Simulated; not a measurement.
ZrO₂

The calculation's input:

```
crystal:
  lattice:
    - [-2.015452514, 2.015452514, 5.3809061738]
    - [2.015452514, -2.015452514, 5.3809061738]
    - [2.015452514, 2.015452514, -5.3809061738]
  atoms:
    - { symbol: Zr, position: [0.0, 0.0, 0.0] }
    - { symbol: Zr, position: [0.75, 0.25, 0.5] }
    - { symbol: O, position: [0.7848863187, 0.7848863187, 0.0] }
    - { symbol: O, position: [0.2151136813, 0.2151136813, 0.0] }
    - { symbol: O, position: [0.9651136813, 0.4651136813, 0.5] }
    - { symbol: O, position: [0.5348863187, 0.0348863187, 0.5] }
basis:
  ecutwfc: 520.0
kpoints:
  mp_grid: { grid: [8, 8, 8] }
hamiltonian:
  xc: pbe
scf:
  occupations: { method: gaussian, width: 0.05 }
output:
  forces: true
  stress: true
  eigenvalues: true
  write_density: true
  write_potential: true
  elf: true
  volumetric_format: npy
```

Command:

```sh
dft run input.yaml --threads 2 --pin off --max-ram 4096MiB --backend cpu --events-out ev --progress --plain --runs-dir out
```

Below, planes, directions and counts refer to the conventional cell (a = 4.03 Å, b = 4.03 Å, c = 10.76 Å, α = 90.00°, β = 90.00°, γ = 90.00°).

Space group I4₁/amd; a structure from a database of computed crystals, not necessarily the ambient phase; changed on purpose from its base cell (shift of O3 along [0 0 1], its symmetry partners moved alike: -0.150 A in the relaxed cell; c/a of the conventional cell at fixed volume 2.6698); not relaxed (largest force 1.5 eV/Å).

All numbers below come from DFT PBE, scalar-relativistic, plane waves, PAW.

In a PAW calculation such maps are meaningful between the atoms, not at the nuclei.

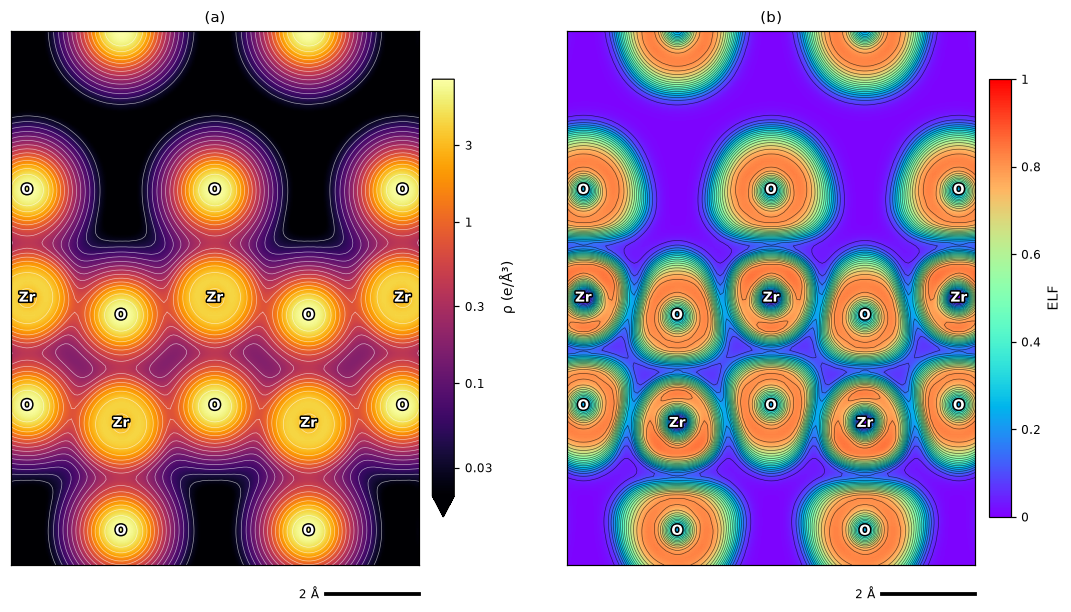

Figure 1. (a) valence pseudo-density; (b) ELF on the (010) plane of the conventional cell.

Question: What do the fields say about this system?

Answer:
- The plane passes through Zr and O nuclei.
- Zr–O (2.05 Å): ρ is about 0.75 e/Å³ halfway; the ELF peaks at about 0.80 in the valence shell of O, 0.6 Å from its nucleus, and drops to about 0.25 between the two atoms (no shared electron pair shows on this line).
- Zr–O (2.31 Å): the density is about 0.4 e/Å³ at the midpoint; the ELF peaks at about 0.80 in the valence shell of O, 0.6 Å from its nucleus, and drops to about 0.15 between the two atoms; no localised pair shows between them.
- Between the atoms the lowest density in this plane is 0.01 e/Å³.
- The features right at Zr lie inside the PAW spheres, where the map follows smoothed inner orbitals and isn't to be read closely.

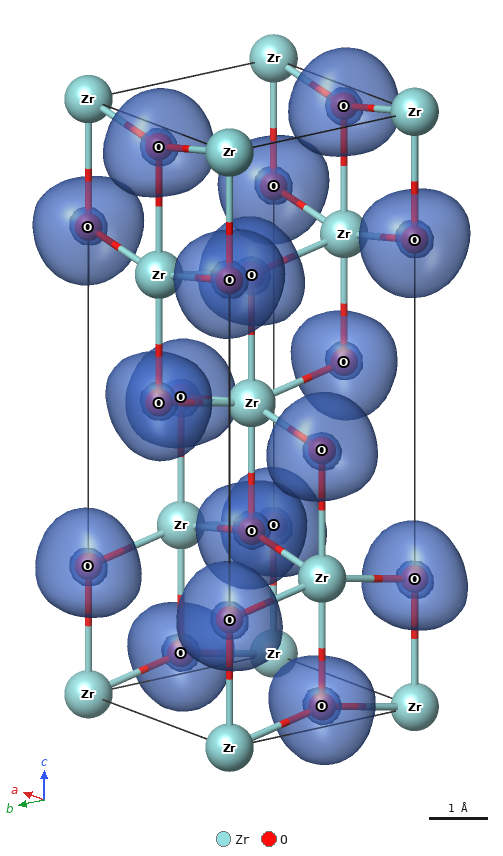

Figure 2. Isosurface of the electron localisation function at 0.65 (blue), seen at an oblique angle. Core shells and regions of very low density are left out. Sticks mark near contacts.

Question: Where are the electrons localised?

Answer: The surface consists of eight regions wrapped around O (the valence shell of each), counted in one cell of 12 atoms. Regions shared between cells count once.

Question: Does the calculation make it a metal, or give it a gap?

Answer: It is gapped, with a Kohn–Sham gap of 3.5 eV on the k-point mesh (the band edges may lie off the mesh, which would make the gap smaller).

The PBE single point behind this (6 atoms in its input) took 22 s of wall time on 2 threads of Intel Xeon at 2.5 GHz (Skylake/Cascade Lake), with a peak memory of 0.55 GiB. The host was shared, so the time is rough. The program was a development build.
